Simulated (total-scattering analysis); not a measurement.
# From S(Q) to G(r): range and window, shown on amorphous Zn₅₀S₂₅Se₂₅

Amorphous Zn₅₀S₂₅Se₂₅ at 300 K, in a periodic box of 800 atoms; classical molecular dynamics, Stillinger-Weber II-VI potential (Zhou et al., Phys. Rev. B 88, 085309 (2013)). The density is 4.44 g/cm³. All curves are averages over 8.4 ps. How it was made: 800 atoms placed at random at 4.56 g/cm³, melted at 2600 K for 8 ps, cooled at 50 K/ps. So fast a quench leaves no time for crystals.

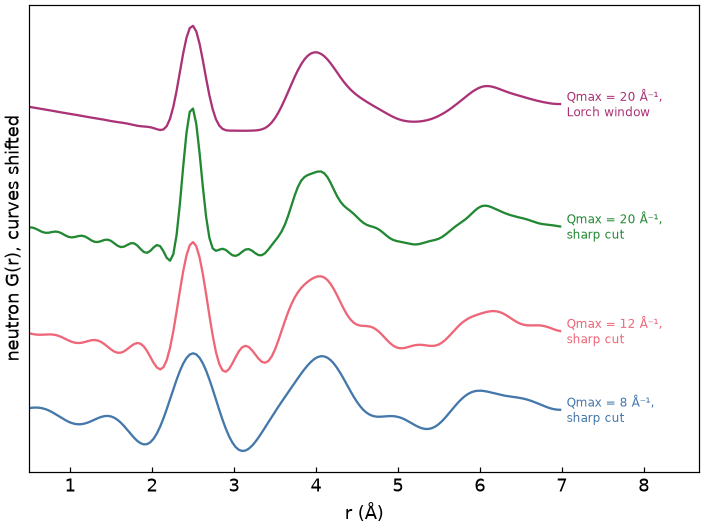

G(r) is the sine transform of Q(S(Q) − 1), and S(Q) is only known up to some Qmax. With a sharp cut and a larger Qmax narrow peaks get sharper: the one at 2.50 Å rises from 2.0 Å⁻² at 8 Å⁻¹ to 4.4 Å⁻² at 20 Å⁻¹. A sharp cut also leaves ripples where there are no pairs, well below the first peak at 2.49 Å. A Lorch window, which fades S(Q) − 1 out towards Qmax, takes most of them away and widens the peaks in return.

Values given without a source come from calculations.

Measured cost: 2.1 min on 1 thread of Intel Xeon Platinum 8488C (Sapphire Rapids), shared host (LAMMPS, dynamics of 91800 steps in all, Zn2SeS, 800 atoms).
